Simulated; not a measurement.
# Cu on a SiC(100) slab cut from the P6_3mc phase: a line through an energy map, part 2 of 4

Aim: follow the energy of Cu on a SiC(100) slab cut from the P6_3mc phase (16 atoms of substrate and one adsorbate in a 2 × 1 cell) along one coordinate, position of Cu17 along the second surface vector, from above C15, with the other held at position of Cu17 along the first surface vector, from above C15 = 0.333.

DFT PBE+D3(BJ), scalar-relativistic, plane waves, PAW.

### 4 Point (2/6, 1/6) of the map's two axes

input.yaml reads:

```yaml
crystal:
  lattice:
    - [6.1399130002, 0.0, 0.0]
    - [0.0, 5.038179463, 0.0]
    - [0.0, 0.0, 20.5689664841]
  atoms:
    - { symbol: Si, position: [0.0, 0.99540062, 0.1944677193] }
    - { symbol: Si, position: [0.5, 0.99540062, 0.1944677193] }
    - { symbol: C, position: [0.0, 0.61959938, 0.1944677193] }
    - { symbol: C, position: [0.5, 0.61959938, 0.1944677193] }
    - { symbol: Si, position: [0.25, 0.49540062, 0.2375530199] }
    - { symbol: Si, position: [0.75, 0.49540062, 0.2375530199] }
    - { symbol: C, position: [0.25, 0.11959938, 0.2375530199] }
    - { symbol: C, position: [0.75, 0.11959938, 0.2375530199] }
    - { symbol: Si, position: [0.25, 0.993864122, 0.3280224332] }
    - { symbol: Si, position: [0.75, 0.993864122, 0.3280224332] }
    - { symbol: C, position: [0.25, 0.6246697045, 0.3281616961] }
    - { symbol: C, position: [0.75, 0.6246697045, 0.3281616961] }
    - { symbol: Si, position: [0.0, 0.4648708404, 0.3547612937] }
    - { symbol: Si, position: [0.5, 0.4648708404, 0.3547612937] }
    - { symbol: C, position: [0.0, 0.1223800478, 0.3631182194] }
    - { symbol: C, position: [0.5, 0.1223800478, 0.3631182194] }
    - { symbol: Cu, position: [0.1666666667, 0.2890467144, 0.470075465], spin: 1.0 }
basis:
  ecutwfc: 420
kpoints:
  mp_grid: { grid: [5, 5, 1] }
hamiltonian:
  xc: pbe
  pseudopotentials: { kind: paw, paw: { folder: soft_1 } }
  dispersion: d3bj
scf:
  occupations: { method: gaussian, width: 0.05 }
output:
  forces: true
  eigenvalues: true
  populations: true
  write_density: true
  write_potential: true
  elf: true
  volumetric_format: npy
magnetization:
  spin_polarized: true
efield:
  axis: 3
  dipole_correction: true
  ramp_width: 0.04
```

The run is started by

```console
$ dft run input.yaml --threads 4 --pin off --max-ram 12288MiB --backend cpu --events-out ev --progress --plain --runs-dir out
```

Log (excerpt; [...] marks lines left out):

```text
Warning: RAYON_NUM_THREADS=4 ignored (pool sized by the plan → 4); use --threads N
[...]
Pseudopotentials: kind: paw
Pseudopotential: Si, paw, valence charge 4, recommended cutoff 420 eV (normal), <dir>
Pseudopotential: C, paw, valence charge 4, recommended cutoff 420 eV (normal), <dir>
Pseudopotential: Cu, paw, valence charge 19, recommended cutoff 420 eV (normal), <dir>
Functional definition: PBE
[...]
Crystal: 17 atoms, lattice volume = 636.280 Å³
Basis set: ecut = 420 eV, 12469 PW (Γ), exchange–correlation on 90×72×288 points (8 copies of the dense FFT grid, shifted against one another)
[...]
WARN: The output density's exchange-correlation potential varies sharply where the density is thin. Do not read a vacuum level from v_tot or v_xc, or from such a field of the output density. On a cell that repeats whose density bears no net charge and no dipole along the vacuum's axis use [...]
--- Löwdin populations: 17 sites ---
  site symbol       q [e]    m [muB]
     0     Si      3.1007     0.0849
     1     Si      3.1201     0.1562
     2      C      4.8242    -0.0095
     3      C      4.8264    -0.0005
     4     Si      3.0201     0.0084
     5     Si      3.0172     0.0048
     6      C      4.9010     0.0091
     7      C      4.9008     0.0049
     8     Si      2.9409     0.0066
     9     Si      2.9312     0.0148
    10      C      4.9422     0.0096
    11      C      4.9441     0.0017
    12     Si      3.0401     0.0207
    13     Si      2.9974     0.0067
    14      C      4.9393     0.1430
    15      C      4.9302     0.0350
    16     Cu     18.7617     0.4600
  spilling = 0.010392 (of n_electrons = 83.000000)
```

Run time: 1.8 min. Hardware: 4 threads of Arm Neoverse V1, shared host; peak memory 1.6 GiB.

Read from this run: work function 4.08 eV (top face), 4.77 eV (bottom face); gap on the mesh 0.06 eV, too small against the smearing to count; dipole along +c 0.117 e·Å per cell.

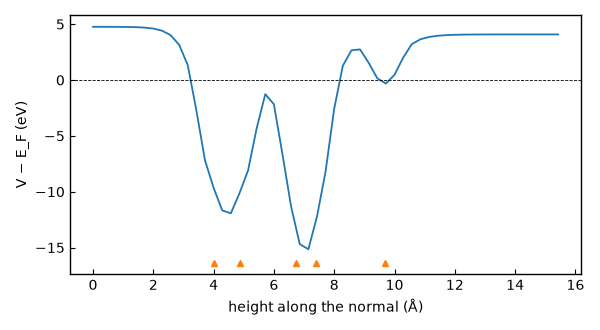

Plane-averaged electrostatic potential energy of an electron across the slab, counted from the Fermi level; triangles mark the atomic planes. The flat parts are the vacuum levels.

By site:

| atom | moment in the atom's sphere (μB) | Löwdin electrons |
| --- | --- | --- |
| Si1 | 0.02 | 3.10 |
| Si2 | 0.03 | 3.12 |
| C3 | 0.00 | 4.82 |
| C4 | 0.00 | 4.83 |
| Si5 | 0.00 | 3.02 |
| Si6 | 0.00 | 3.02 |
| C7 | 0.01 | 4.90 |
| C8 | 0.01 | 4.90 |
| Si9 | 0.00 | 2.94 |
| Si10 | 0.00 | 2.93 |
| C11 | 0.01 | 4.94 |
| C12 | 0.00 | 4.94 |
| Si13 | 0.00 | 3.04 |
| Si14 | 0.00 | 3.00 |
| C15 | 0.07 | 4.94 |
| C16 | 0.02 | 4.93 |
| Cu17 | 0.16 | 18.76 |

The Löwdin counts miss 0.86 of the 83 electrons, which the atomic orbitals do not span, so they are no charges.

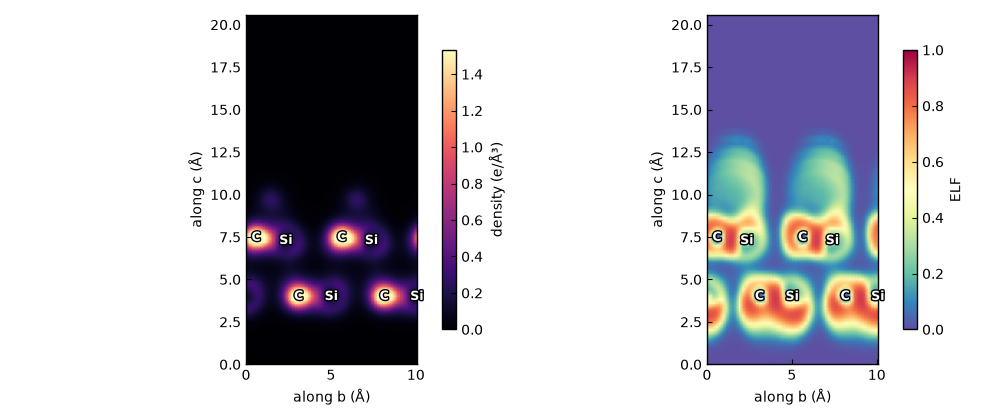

Density (left) and ELF (right) in a lattice plane of the grid's cell (edges 5.04 and 20.57 Å, at 0.000 of the third edge), which holds Si and C. Only atoms in the plane are labelled; the density scale stops at 1.53 e/Å³. Both are smooth fields of the valence electrons: close to the nuclei they are not physical.

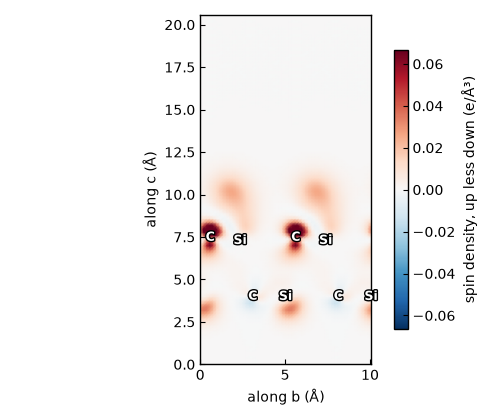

Spin density in a lattice plane of the grid's cell (edges 5.04 and 20.57 Å, at 0.000 of the third edge), which holds Si and C.

Maxima of ELF outside the ion cores: 0.94 on the C–Si line, 0.9 Å from C; 0.90 between the atoms, 0.9 Å from Si.

### 5 Grid point (2/6, 2/6) of the map's two axes

Edit input.yaml of step 4 so:

```diff
@@ -22,3 +22,3 @@
     - { symbol: C, position: [0.5, 0.1223800478, 0.3631182194] }
-    - { symbol: Cu, position: [0.1666666667, 0.2890467144, 0.470075465], spin: 1.0 }
+    - { symbol: Cu, position: [0.1666666667, 0.4557133811, 0.470075465], spin: 1.0 }
 basis:
@@ -37,6 +37,2 @@
   populations: true
-  write_density: true
-  write_potential: true
-  elf: true
-  volumetric_format: npy
 magnetization:
```

The run is started by

```console
$ dft run input.yaml --threads 4 --pin off --max-ram 12288MiB --backend cpu --events-out ev --progress --plain --runs-dir out
```

Log:

```text
[... 55 lines left out ...]
SCF 1 converged in 22 iterations: F = -13713.376684 eV  dr2 = 9.89e-11
SCF converged after 22 iterations
Magnetization: 0.9569 μB (41.9785 up, 41.0215 down)
Absolute magnetization: 1.0326 μB (∫|ρ↑−ρ↓|, with the PAW one-centre terms)
Spin contamination: 0.0054 ħ² per cell (⟨S²⟩ above its minimum at these occupations)
Per-site moments (μB) at R_I (Å): [(0.0036007165509298724, 0.7753562034829279), (0.005724177077226036, 0.7753562034829279), (0.01271560975391837, 0.7753562034829279), (0.02970478609309257, 0.7753562034829279), (0.002357540215145115, 0.7753562034829279), (0.0004151482626920909, 0.7753562034829279), (0.010537600862842169, 0.7753562034829279), (0.008872228997477551, 0.7753562034829279), (0.0011848891599771203, 0.7489474907699863), (0.0018803940977545148, 0.7489474907699863), (0.025264489565093768, 0.7497616013981414), (0.004861638164914109, 0.7497616013981414), (0.00013859138109668126, 0.7153041840843902), (-0.0004427975755817852, 0.7153041840843902), (0.09271310055973997, 0.7153041840843902), (0.02087004084647105, 0.7153041840843902), (0.17780850523345865, 1.0657508888732823)]
Free energy (F): -13713.376684 eV
Harris-Foulkes:  -13713.376684 eV  (|F-HF|=1.18e-10)
Internal energy: -13713.374684 eV  (E = F + TS)
E sigma→0 (E₀):  -13713.375684 eV
Entropy (-TS):   -0.002000 eV (-0.118 meV/atom)
Fermi energy:    -0.356797 eV
Dipole field:    D = 0.029953 V/Å  (p = 0.105325 e·Å, saw-weighted, corrected)
Work function:   Φ+ = 4.3063 eV   Φ− = 4.9224 eV
Levels:          The Fermi level and band energies are counted from a zero that moves with the ramp; work functions are not
--- Per-component energies (eV) ---
  E_band       = -1083.044702
  E_kinetic    = 1303.922429
  E_local      = -37598.532560  (includes V_loc(G=0)·N_el)
  E_nonlocal   = 1273.524030
  E_hartree    = 17858.495826
  E_xc         = -899.611441
  E_vxc        = -938.202075  (∫ρ·V_xc dr)
  E_paw        = -6720.736021  (= ΣΔE_a)
  E_vpaw       = -841.210770  (= ΣTr[D̂ρ^β])
  E_aug_tail   = 0.001401  (compensation charges beyond the density's cutoff)
  E_efield     = 0.001577  (sawtooth field / dipole correction)
  E_vefield    = 0.460471  (∫n·V_field dr)
  E_ewald      = 11073.117178
  E_disp       = -3.557103  (pairwise vdW)
  E_smearing   = -0.002000  (= −TS)
  E_closure    = -0.000000  (closes the sum)
  Σ components = -13713.376684   (vs F -13713.376684, Δ=0.00e0)
--- Forces (eV/Å), atoms counted from 1 ---
  atom   1  Si     0.01620650    -2.20365915     2.03686554
  atom   2  Si    -0.00910883    -2.15497400     1.95098844
  atom   3  C     -0.01609451     1.26226476     1.32399278
  atom   4  C      0.01717753     1.20447573     1.29645376
  atom   5  Si     0.08587421     0.83682760    -2.47552427
  atom   6  Si    -0.06842488     0.79936733    -2.47882351
  atom   7  C     -0.06116291     0.26369248    -0.83169916
  atom   8  C      0.07089054     0.27938194    -0.76848153
  atom   9  Si     0.05492276    -0.32856333    -0.04933358
  atom  10  Si    -0.07312940    -0.33036023    -0.01249665
  atom  11  C      0.16974556     0.02925491    -0.84260833
  atom  12  C     -0.05827922    -0.08160857    -0.18141625
  atom  13  Si     0.33049037     0.94809403     1.69385380
  atom  14  Si    -0.25470089     0.31532165     0.50291122
  atom  15  C      0.05574783    -0.56381980    -0.18656428
  atom  16  C     -0.01163666    -0.13514136    -0.02387355
  atom  17  Cu    -0.24851930    -0.14054678    -0.95423789
  max |Σ_I F_I| component: 7.21e-6 eV/Å
--- Band table (eV; the first three rows and the last of 26) ---
  k-point 0 ↑: bands = ["-111.5327", "-69.0813", "-68.9043", "-68.8681", "-16.1050", "-14.0915", "-13.5988", "-12.5699", "-12.4831", "-11.7245", "-11.2406", "-10.9103", "-9.3423", "-8.4417", "-8.1993", "-8.0495", "-7.1393", "-6.7559", "-6.6231", "-6.3623", "-5.4541", "-5.3114", "-4.9738", "-4.9110", "-4.2929", "-4.1684", "-3.9547", "-2.8745", "-2.7905", "-2.7279", "-2.3352", "-2.1833", "-2.0697", "-1.9565", "-1.8504", "-1.7605", "-1.7502", "-1.6946", "-1.3855", "-0.9225", "-0.8536", "-0.6486", "0.3099", "0.7225", "1.7193", "2.0293", "2.5458", "2.9089", "3.2767", "3.3747", "3.7075", "4.1660", "4.2203", "4.2944", "4.5644", "4.6751", "5.1794", "5.3845", "5.7165"]
  k-point 1 ↑: bands = ["-111.5327", "-69.0813", "-68.9043", "-68.8681", "-15.9184", "-13.9656", "-13.4482", "-13.1783", "-12.4102", "-11.8568", "-11.4532", "-11.1657", "-8.7442", "-8.5518", "-8.4502", "-8.1259", "-7.7211", "-7.0988", "-5.9058", "-5.6984", "-5.6512", "-5.0882", "-4.8859", "-4.2593", "-4.1593", "-3.5788", "-3.4800", "-3.1170", "-2.8260", "-2.7291", "-2.5103", "-2.3551", "-2.1657", "-1.9359", "-1.8438", "-1.7954", "-1.7143", "-1.6839", "-1.2876", "-1.0566", "-1.0363", "-0.6787", "-0.0049", "0.6698", "1.4151", "1.8995", "2.6030", "3.0568", "3.2313", "3.5195", "3.6181", "4.0997", "4.2840", "4.4670", "4.6108", "4.7779", "4.8362", "5.2204", "5.4943"]
  k-point 2 ↑: bands = ["-111.5327", "-69.0813", "-68.9043", "-68.8681", "-15.3900", "-14.4142", "-13.3251", "-13.0585", "-12.3691", "-12.2696", "-12.1873", "-11.0611", "-9.0782", "-8.9702", "-8.4921", "-7.9837", "-7.7053", "-6.8709", "-6.2821", "-4.6397", "-4.5096", "-4.2256", "-4.1667", "-4.0940", "-3.8765", "-3.8141", "-3.4784", "-3.0874", "-3.0716", "-2.8669", "-2.6696", "-2.3519", "-2.1995", "-1.9548", "-1.8498", "-1.7729", "-1.7345", "-1.6247", "-1.4682", "-1.4524", "-0.9059", "-0.5982", "-0.0276", "0.3299", "0.8876", "1.9155", "2.9654", "3.0384", "3.2565", "3.3223", "3.4854", "3.8271", "4.2362", "4.3208", "4.5053", "4.8247", "4.9116", "5.0545", "5.2275"]
  k-point 12 ↓: bands = ["-111.5199", "-69.0370", "-68.8967", "-68.8559", "-15.3826", "-14.7726", "-13.4680", "-12.9114", "-12.6923", "-12.2349", "-11.1286", "-10.9932", "-8.3634", "-8.1857", "-7.8169", "-7.7517", "-6.7519", "-6.4384", "-6.1326", "-5.9274", "-5.7755", "-5.3806", "-4.9249", "-4.7963", "-4.7394", "-4.0068", "-3.8642", "-3.3517", "-3.2574", "-3.0548", "-2.6906", "-2.3380", "-2.1816", "-1.9629", "-1.7805", "-1.7532", "-1.6654", "-1.5996", "-1.5015", "-1.0305", "-0.7957", "-0.0485", "0.6477", "0.7925", "1.3899", "2.0076", "3.0370", "3.3386", "3.7902", "4.1122", "4.4375", "4.7058", "4.9174", "4.9787", "5.0818", "5.1784", "5.3579", "5.4568", "5.6017"]
--- Löwdin populations: 17 sites ---
  site symbol       q [e]    m [muB]
     0     Si      3.0986     0.0174
     1     Si      3.1094     0.0245
     2      C      4.8225     0.0245
     3      C      4.8220     0.0569
     4     Si      3.0204     0.0040
     5     Si      3.0141    -0.0007
     6      C      4.8973     0.0170
     7      C      4.8994     0.0117
     8     Si      2.9369     0.0003
     9     Si      2.9324     0.0028
    10      C      4.9411     0.0362
    11      C      4.9437     0.0079
    12     Si      3.0922     0.0016
    13     Si      3.0115    -0.0033
    14      C      4.8949     0.1906
    15      C      4.9118     0.0410
    16     Cu     18.8100     0.5027
  spilling = 0.010143 (of n_electrons = 83.000000)
```

Run time: 76 s. Hardware: 4 threads of Arm Neoverse V1, shared host; peak memory 1.6 GiB.

This gives work function 4.31 eV (top face), 4.92 eV (bottom face); gap on the mesh 0.04 eV, too small against the smearing to count; dipole along +c 0.105 e·Å per cell.

(Continued in part 3 of 4.)
